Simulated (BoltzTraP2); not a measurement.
# BaS: Seebeck coefficient across the gap

BaS (space group Fm3̄m, No. 225), a = 6.429 Å. Bands from the unnamed code with PBE and spin–orbit coupling, interpolated and summed by BoltzTraP2 with a constant relaxation time.

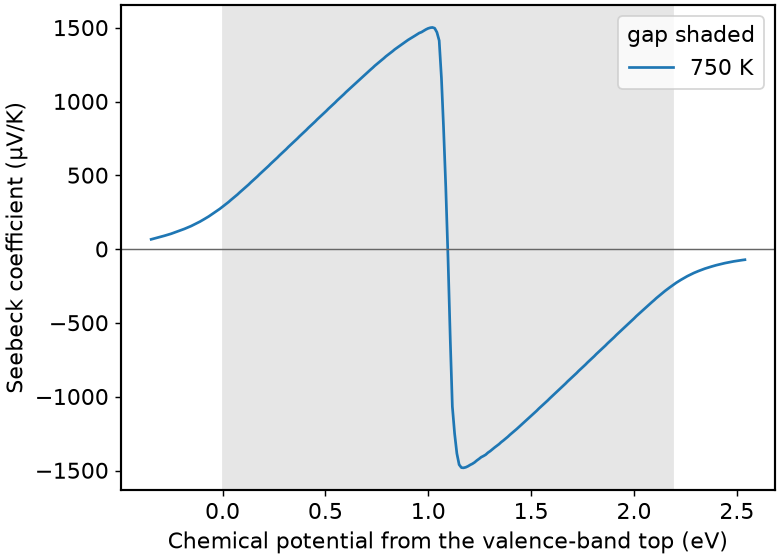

At 750 K S reaches 1503 µV/K on the hole side of the gap and −1482 µV/K on the electron side. It passes through zero at 1.09 eV, where the parts of holes and electrons cancel, close to the middle of the gap. The rule of Goldsmid and Sharp, E_g ≈ 2e|S|T at the largest |S|, gives 2.25 eV; the gap of these bands is 2.19 eV. PBE tends to make gaps too small, and the peaks with them.

Unless a measurement is named, the values are calculated.

Measured cost of this study's runs, whether or not they are used above (PBE, spin-orbit, BaS, 2 atoms), all on 2 threads of Intel Xeon Platinum 8259CL at 2.50GHz (Skylake/Cascade Lake), shared host:

| program | run | k-mesh | cutoff | dense mesh | wall time |
| --- | --- | --- | --- | --- | --- |
| unnamed code | SCF | 8×8×8 | 420 eV | – | 5.6 s |
| unnamed code | SCF, dense-mesh levels and bands, from a saved state | 8×8×8 | 420 eV | 16×16×16 | 33 s |
| BoltzTraP2 | BoltzTraP2 interpolation and integration | – | – | 16×16×16 | 7.6 s |
